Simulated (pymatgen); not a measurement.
# What a change of the lattice constants does to the lines of HgS

Metacinnabar (HgS) (space group F4̄3m, No. 216), a = 5.852 Å. Kinematic patterns for Cu Kα₁ radiation (1.5406 Å), computed for this cell and for copies with all axes scaled by −2.0 % and +1.0 %.

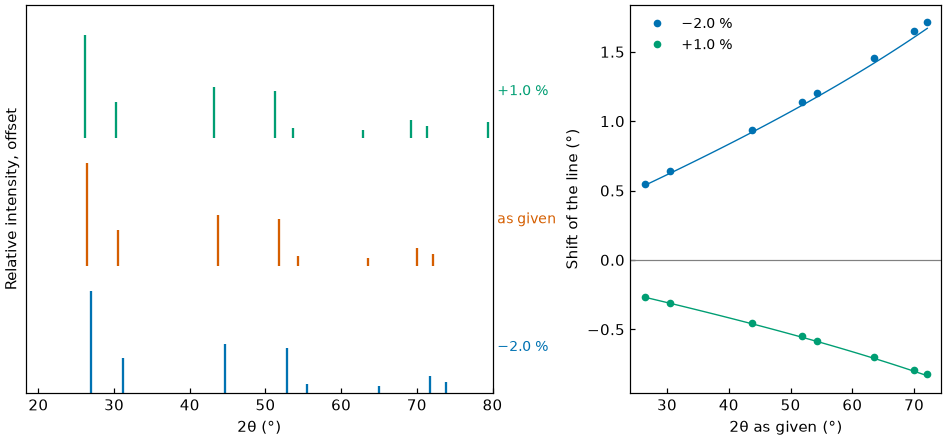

When every axis shrinks by 2.0 %, (111) at 26.36° moves by 0.55° and (420) at 72.13° by 1.71°. Differentiating Bragg's law gives Δ(2θ) = −2 tan θ · Δd/d (the curves on the right), so the same strain shifts lines at high angles most. That's why lattice constants are best taken from them.

Run times and hardware (pymatgen, X-ray powder pattern, HgS): 3 runs, 2.6 to 2.9 s each, on 1 thread of Arm Neoverse N1, shared host.
